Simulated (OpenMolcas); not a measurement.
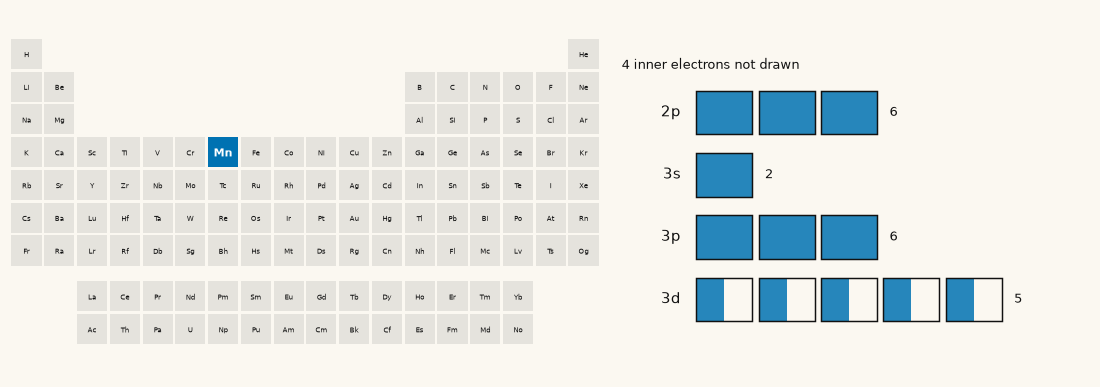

Fig. 1: Left, the place of manganese in the periodic table; right, the outer shells of the leading configuration of the lowest level: a box for each of the 2l + 1 orbitals, shaded by the share of the shell that is filled, with the electron count at the right.

# Run report: Mn²⁺, multiconfigurational calculation (part 1 of 2)

- system: Mn²⁺, among 6 point charges of −2.2 e at 1.96 Å, octahedron (Oh), whose field is part of the energies.
- method: state-averaged CASSCF, active space 5 electrons in the shell 3d, basis ANO-RCC-VDZP, DKH2 scalar Hamiltonian, spin-orbit coupling by RASSI with atomic mean-field integrals (OpenMolcas)

Log (extracts):
```
--- SEWARD ---
Basis set label: MN.ANO-RCC...5S4P2D1F.

      Electronic valence basis set:
      ------------------
      Associated Effective Charge  25.000000 au
      Associated Actual Charge     25.000000 au
      Nuclear Model: Point charge

      Shell  nPrim  nBasis  Cartesian Spherical Contaminant
         s      21       5        X
         p      15       4        X
         d      10       2                 X
         f       6       1                 X
                  Relativistic Douglas-Kroll-Hess integrals:
                    - DKH order of Hamiltonian: 2
                    - DKH order of Properties : 0
                  Atomic mean-field integrals
--- RASSCF ---
Wave function specifications:
      -----------------------------

      Number of closed shell electrons          18
      Number of electrons in active shells       5
      Max number of holes in RAS1 space          0
      Max nr of electrons in RAS3 space          0
      Number of inactive orbitals                9
      Number of active orbitals                  5
      Number of secondary orbitals              20
      Spin quantum number                      2.5
      State symmetry                             1
Orbital specifications:
      -----------------------

      Symmetry species                           1   2
                                                ag  au
      Frozen orbitals                            0   0
      Inactive orbitals                          3   6
      Active orbitals                            5   0
      RAS1 orbitals                              0   0
      RAS2 orbitals                              5   0
      RAS3 orbitals                              0   0
      Secondary orbitals                         7  13
      Deleted orbitals                           0   0
      Number of basis functions                 15  19
      Number of CSFs                             1
      Number of root(s) required                 1
      Iter CI   SX   CI       RASSCF       Energy    max ROT     max BLB   max BLB  Level Ln srch  Step   QN
          iter iter root      energy       change     param      element    value   shift minimum  type update
 Nr of preliminary CI iterations:   1
      Total energies have been shifted. Add                -1000.00 au
        1   1    5    1  -163.71761863    0.00E+00  -6.83E-02    6  13 1  1.30E-01*  0.61   0.00    SX    NO
        2   1    5    1  -163.73914185   -2.15E-02*  1.61E-02    6  12 2  7.34E-02*  0.70   0.00    SX    NO
        3   1    5    1  -163.74219287   -3.05E-03* -1.02E-02    6  13 1  1.93E-02*  0.67   0.00    SX    NO
        4   1    5    1  -163.74266757   -4.75E-04*  2.79E-03    6  12 2  6.91E-03*  0.68   0.00    SX    NO
        5   1    4    1  -163.74275536   -8.78E-05* -2.71E-03    8  15 1  3.32E-03*  0.68   1.30    QN   YES
        6   1    4    1  -163.74277849   -2.31E-05*  2.39E-04    4  10 2 -7.63E-04*  0.68   1.10    QN   YES
        7   1    4    1  -163.74277889   -3.99E-07*  4.38E-05    4  10 2 -1.58E-04*  0.68   1.14    QN   YES
        8   1    3    1  -163.74277892   -2.39E-08* -1.50E-05    8  15 1 -2.28E-05   0.68   1.24    QN   YES
        9   1    3    1  -163.74277892   -1.54E-09   1.59E-06    4  10 2  3.40E-06   0.68   1.05    QN   YES
      Convergence after  9 iterations
       10   1    3    1  -163.74277892   -1.36E-11   1.59E-06    5  11 2  7.00E-07   0.68   1.05    QN   YES
      Natural orbitals and occupation numbers for root  1
      sym 1:   1.000000   1.000000   1.000000   1.000000   1.000000
::    RASSCF root number  1 Total energy:  -1163.74277892
--- RASSCF ---
Wave function specifications:
      -----------------------------

      Number of closed shell electrons          18
      Number of electrons in active shells       5
      Max number of holes in RAS1 space          0
      Max nr of electrons in RAS3 space          0
      Number of inactive orbitals                9
      Number of active orbitals                  5
      Number of secondary orbitals              20
      Spin quantum number                      1.5
      State symmetry                             1
Orbital specifications:
      -----------------------

      Symmetry species                           1   2
                                                ag  au
      Frozen orbitals                            0   0
      Inactive orbitals                          3   6
      Active orbitals                            5   0
      RAS1 orbitals                              0   0
      RAS2 orbitals                              5   0
      RAS3 orbitals                              0   0
      Secondary orbitals                         7  13
      Deleted orbitals                           0   0
      Number of basis functions                 15  19
      Number of CSFs                            24
      Number of root(s) required                24
      Iter CI   SX   CI       RASSCF       Energy    max ROT     max BLB   max BLB  Level Ln srch  Step   QN
          iter iter root      energy       change     param      element    value   shift minimum  type update
 Nr of preliminary CI iterations:   1
      Total energies have been shifted. Add                -1000.00 au
        1   1    3    0  -163.55912664    0.00E+00   1.31E-02    8  15 1 -2.48E-02*  0.67   0.00    SX    NO
        2   1    5    0  -163.56054371   -1.42E-03* -1.83E-03    6  10 2 -2.08E-02*  0.65   0.00    SX    NO
        3   1    4    0  -163.56070675   -1.63E-04* -1.50E-03    6  13 1 -2.75E-03*  0.65   0.00    SX    NO
        4   1    4    0  -163.56072638   -1.96E-05*  2.05E-04    6  10 2 -2.36E-03*  0.65   0.00    SX    NO
        5   1    4    0  -163.56072878   -2.40E-06* -1.83E-04    5  12 1 -3.19E-04*  0.65   1.00    QN   YES
        6   1    4    0  -163.56072912   -3.34E-07*  3.35E-05    4  11 1 -4.98E-05   0.65   1.16    QN   YES
        7   1    3    0  -163.56072912   -7.15E-09   3.46E-06    6  13 1  6.91E-06   0.65   1.03    QN   YES
      Convergence after  7 iterations
        8   1    3    0  -163.56072912   -1.18E-10   3.46E-06    6  13 1  3.39E-06   0.65   1.03    QN   YES
      Natural orbitals and occupation numbers for root  1
      sym 1:   1.825523   0.910982   1.017590   1.077002   0.168903
      Natural orbitals and occupation numbers for root  2
      sym 1:   1.826213   1.015065   0.168989   1.079115   0.910618
      Natural orbitals and occupation numbers for root  3
      sym 1:   1.152099   1.010488   0.234265   1.759482   0.843666
::    RASSCF root number  1 Total energy:  -1163.62120166
::    RASSCF root number  2 Total energy:  -1163.62120166
::    RASSCF root number  3 Total energy:  -1163.62120166
::    RASSCF root number  4 Total energy:  -1163.60547772
::    RASSCF root number  5 Total energy:  -1163.60547772
::    RASSCF root number  6 Total energy:  -1163.60547772
::    RASSCF root number  7 Total energy:  -1163.59977835
::    RASSCF root number  8 Total energy:  -1163.59977835
::    RASSCF root number  9 Total energy:  -1163.59851831
::    RASSCF root number 10 Total energy:  -1163.57371583
::    RASSCF root number 11 Total energy:  -1163.57371583
::    RASSCF root number 12 Total energy:  -1163.57371583
::    RASSCF root number 13 Total energy:  -1163.56247629
::    RASSCF root number 14 Total energy:  -1163.56247629
::    RASSCF root number 15 Total energy:  -1163.55664972
::    RASSCF root number 16 Total energy:  -1163.55664972
::    RASSCF root number 17 Total energy:  -1163.55664972
::    RASSCF root number 18 Total energy:  -1163.50382217
::    RASSCF root number 19 Total energy:  -1163.50382217
::    RASSCF root number 20 Total energy:  -1163.50382217
::    RASSCF root number 21 Total energy:  -1163.49311117
::    RASSCF root number 22 Total energy:  -1163.48625298
::    RASSCF root number 23 Total energy:  -1163.48625298
::    RASSCF root number 24 Total energy:  -1163.48625298
--- RASSCF ---
Wave function specifications:
      -----------------------------

      Number of closed shell electrons          18
      Number of electrons in active shells       5
      Max number of holes in RAS1 space          0
      Max nr of electrons in RAS3 space          0
      Number of inactive orbitals                9
      Number of active orbitals                  5
      Number of secondary orbitals              20
      Spin quantum number                      0.5
      State symmetry                             1
Orbital specifications:
      -----------------------

      Symmetry species                           1   2
                                                ag  au
      Frozen orbitals                            0   0
      Inactive orbitals                          3   6
      Active orbitals                            5   0
      RAS1 orbitals                              0   0
      RAS2 orbitals                              5   0
      RAS3 orbitals                              0   0
      Secondary orbitals                         7  13
      Deleted orbitals                           0   0
      Number of basis functions                 15  19
      Number of CSFs                            75
      Number of root(s) required                75
      Iter CI   SX   CI       RASSCF       Energy    max ROT     max BLB   max BLB  Level Ln srch  Step   QN
          iter iter root      energy       change     param      element    value   shift minimum  type update
 Nr of preliminary CI iterations:   1
      Total energies have been shifted. Add                -1000.00 au
        1   1    4    0  -163.45245195    0.00E+00   7.76E-03    8  15 1 -1.47E-02*  0.64   0.00    SX    NO
        2   1    5    0  -163.45294847   -4.97E-04* -1.11E-03    6  10 2 -1.26E-02*  0.63   0.00    SX    NO
        3   1    4    0  -163.45300653   -5.81E-05* -9.13E-04    8  15 1 -1.72E-03*  0.63   0.00    SX    NO
        4   1    4    0  -163.45301360   -7.07E-06*  1.29E-04    6  10 2 -1.47E-03*  0.63   0.00    SX    NO
        5   1    4    0  -163.45301448   -8.72E-07* -9.61E-05    8  15 1 -2.07E-04*  0.63   0.92    QN   YES
        6   1    4    0  -163.45301460   -1.20E-07*  1.95E-05    8  15 1 -3.13E-05   0.63   1.21    QN   YES
        7   1    3    0  -163.45301460   -4.24E-09   8.11E-07    6   7 2  2.56E-06   0.63   1.01    QN   YES
      Convergence after  7 iterations
        8   1    3    0  -163.45301460   -1.23E-11   8.11E-07    8  15 1  7.53E-07   0.63   1.01    QN   YES
      Natural orbitals and occupation numbers for root  1
      sym 1:   1.085789   1.810118   0.082229   0.211134   1.810729
      Natural orbitals and occupation numbers for root  2
      sym 1:   1.809791   0.211500   1.810348   0.082145   1.086216
      Natural orbitals and occupation numbers for root  3
      sym 1:   1.810339   0.211497   1.086212   0.082146   1.809806
::    RASSCF root number  1 Total energy:  -1163.57257692
::    RASSCF root number  2 Total energy:  -1163.57257692
::    RASSCF root number  3 Total energy:  -1163.57257692
::    RASSCF root number  4 Total energy:  -1163.55846541
::    RASSCF root number  5 Total energy:  -1163.55465372
::    RASSCF root number  6 Total energy:  -1163.55465372
::    RASSCF root number  7 Total energy:  -1163.55465372
::    RASSCF root number  8 Total energy:  -1163.55205043
::    RASSCF root number  9 Total energy:  -1163.55205043
::    RASSCF root number 10 Total energy:  -1163.55205043
::    RASSCF root number 11 Total energy:  -1163.54654512
::    RASSCF root number 12 Total energy:  -1163.54654512
::    RASSCF root number 13 Total energy:  -1163.53813382
::    RASSCF root number 14 Total energy:  -1163.52675579
::    RASSCF root number 15 Total energy:  -1163.52675579
::    RASSCF root number 16 Total energy:  -1163.52675579
::    RASSCF root number 17 Total energy:  -1163.52547757
::    RASSCF root number 18 Total energy:  -1163.52547757
::    RASSCF root number 19 Total energy:  -1163.51700069
::    RASSCF root number 20 Total energy:  -1163.51700069
::    RASSCF root number 21 Total energy:  -1163.51700069
::    RASSCF root number 22 Total energy:  -1163.50303519
::    RASSCF root number 23 Total energy:  -1163.50303519
::    RASSCF root number 24 Total energy:  -1163.50303519
::    RASSCF root number 25 Total energy:  -1163.49561940
::    RASSCF root number 26 Total energy:  -1163.49561940
::    RASSCF root number 27 Total energy:  -1163.49561940
::    RASSCF root number 28 Total energy:  -1163.49414163
::    RASSCF root number 29 Total energy:  -1163.49129665
::    RASSCF root number 30 Total energy:  -1163.49129665
--- RASSI ---
SPIN-FREE ENERGIES:
  (Shifted by EMIN (a.u.) =      -1163.7427789197)

 SF State       Relative EMIN(au)   Rel lowest level(eV)    D:o, cm**(-1)      L_eff

     1             0.0000000000        0.0000000000              0.0000         0.0
     2             0.1215772602        3.3082857860          26683.1244         3.3
     3             0.1215772602        3.3082857860          26683.1244         3.3
     4             0.1215772602        3.3082857860          26683.1244         3.3
     5             0.1373012042        3.7361560988          30134.1312         3.9
     6             0.1373012042        3.7361560988          30134.1312         3.9
     7             0.1373012042        3.7361560988          30134.1312         3.9
     8             0.1430005732        3.8912438315          31384.9981         4.0
     9             0.1430005732        3.8912438315          31384.9981         4.0
    10             0.1442606132        3.9255312649          31661.5449         4.0
    11             0.1690630866        4.6004409489          37105.0586         2.2
    12             0.1690630866        4.6004409489          37105.0586         2.2
    13             0.1690630866        4.6004409489          37105.0586         2.2
    26             0.1702020032        4.6314324478          37355.0219         5.0
    27             0.1702020032        4.6314324478          37355.0219         5.0
    28             0.1702020032        4.6314324478          37355.0219         5.0
    14             0.1803026317        4.9062845526          39571.8536         2.0
    15             0.1803026317        4.9062845526          39571.8536         2.0
    29             0.1843135065        5.0154260161          40452.1389         5.3
    17             0.1861292006        5.0648335681          40850.6377         2.3
    18             0.1861292006        5.0648335681          40850.6377         2.3
    16             0.1861292006        5.0648335681          40850.6377         2.3
    30             0.1881251953        5.1191473507          41288.7079         5.6
    31             0.1881251953        5.1191473507          41288.7079         5.6
    32             0.1881251953        5.1191473507          41288.7079         5.6
    33             0.1907284869        5.1899865262          41860.0644         5.4
    34             0.1907284869        5.1899865262          41860.0644         5.4
    35             0.1907284869        5.1899865262          41860.0644         5.4
    36             0.1962337952        5.3397935947          43068.3399         5.7
    37             0.1962337952        5.3397935947          43068.3399         5.7
    38             0.2046451036        5.5686769581          44914.4087         6.0
    39             0.2160231338        5.8782889306          47411.5976         4.4
    40             0.2160231338        5.8782889306          47411.5976         4.4
    41             0.2160231338        5.8782889306          47411.5976         4.4
    42             0.2173013486        5.9130709280          47692.1334         3.5
    43             0.2173013486        5.9130709280          47692.1334         3.5
    44             0.2257782339        6.1437387299          49552.5947         3.7
    45             0.2257782339        6.1437387299          49552.5947         3.7
    46             0.2257782339        6.1437387299          49552.5947         3.7
    20             0.2389567473        6.5023443455          52444.9440         3.0
Eigenvalues of complex Hamiltonian:
   -----------------------------------
  (Shifted by EMIN (a.u.) =      -1163.7427789197)

 SO State       Relative EMIN(au)   Rel lowest level(eV)    D:o, cm**(-1)     J-value

     1            -0.0000699809        0.0000000000              0.0000         2.0
     2            -0.0000699809        0.0000000000              0.0000         2.0
     3            -0.0000699779        0.0000000814              0.0007         2.2
     4            -0.0000699779        0.0000000814              0.0007         1.6
     5            -0.0000699779        0.0000000814              0.0007         2.1
     6            -0.0000699779        0.0000000814              0.0007         1.8
     7             0.1213075813        3.3028517271          26639.2957         3.1
     8             0.1213075813        3.3028517271          26639.2957         3.1
     9             0.1213684576        3.3045082564          26652.6565         3.2
    10             0.1213684576        3.3045082564          26652.6565         3.2
    11             0.1213684576        3.3045082564          26652.6565         3.1
    12             0.1213684576        3.3045082564          26652.6565         3.1
    13             0.1215593733        3.3097033355          26694.5577         3.2
    14             0.1215593733        3.3097033355          26694.5577         2.7
    15             0.1215593733        3.3097033355          26694.5577         3.0
    16             0.1215593733        3.3097033355          26694.5577         2.4
    17             0.1217127252        3.3138762546          26728.2145         2.6
    18             0.1217127252        3.3138762546          26728.2145         2.6
    19             0.1366878304        3.7213696257          30014.8702         2.3
    20             0.1366878304        3.7213696257          30014.8702         2.3
    21             0.1370142551        3.7302520960          30086.5122         3.1
    22             0.1370142551        3.7302520960          30086.5122         3.1
    23             0.1370142551        3.7302520960          30086.5122         3.1
    24             0.1370142551        3.7302520960          30086.5122         3.0
    25             0.1375263998        3.7441882626          30198.9149         4.1
    26             0.1375263998        3.7441882626          30198.9149         4.1
    27             0.1375401655        3.7445628452          30201.9362         3.4
    28             0.1375401655        3.7445628452          30201.9362         4.6
    29             0.1375401655        3.7445628452          30201.9362         4.5
    30             0.1375401655        3.7445628452          30201.9362         3.4
    31             0.1429057437        3.8905676656          31379.5444         3.5
    32             0.1429057437        3.8905676656          31379.5444         3.5
    33             0.1429269735        3.8911453579          31384.2039         3.5
    34             0.1429269735        3.8911453579          31384.2039         3.5
    35             0.1429269735        3.8911453579          31384.2039         3.4
    36             0.1429269735        3.8911453579          31384.2039         3.4
    37             0.1429525402        3.8918410651          31389.8151         3.4
    38             0.1429525402        3.8918410651          31389.8151         3.4
    39             0.1441813844        3.9252796188          31659.5152         3.4
    40             0.1441813844        3.9252796188          31659.5152         3.6
    41             0.1441813844        3.9252796188          31659.5152         3.6
Weights of the five most important spin-orbit-free states for each spin-orbit state.
```

(Continued in part 2.) Outcome of the run: converged.

Run time: the OpenMolcas run behind this took 25 s (wall time) on one thread of Arm Neoverse V1. Command: `OMP_NUM_THREADS=1 MOLCAS_MEM=1689 MOLCAS_PROJECT=a pymolcas a.inp > a.log`. The host was shared, so the time is rough.
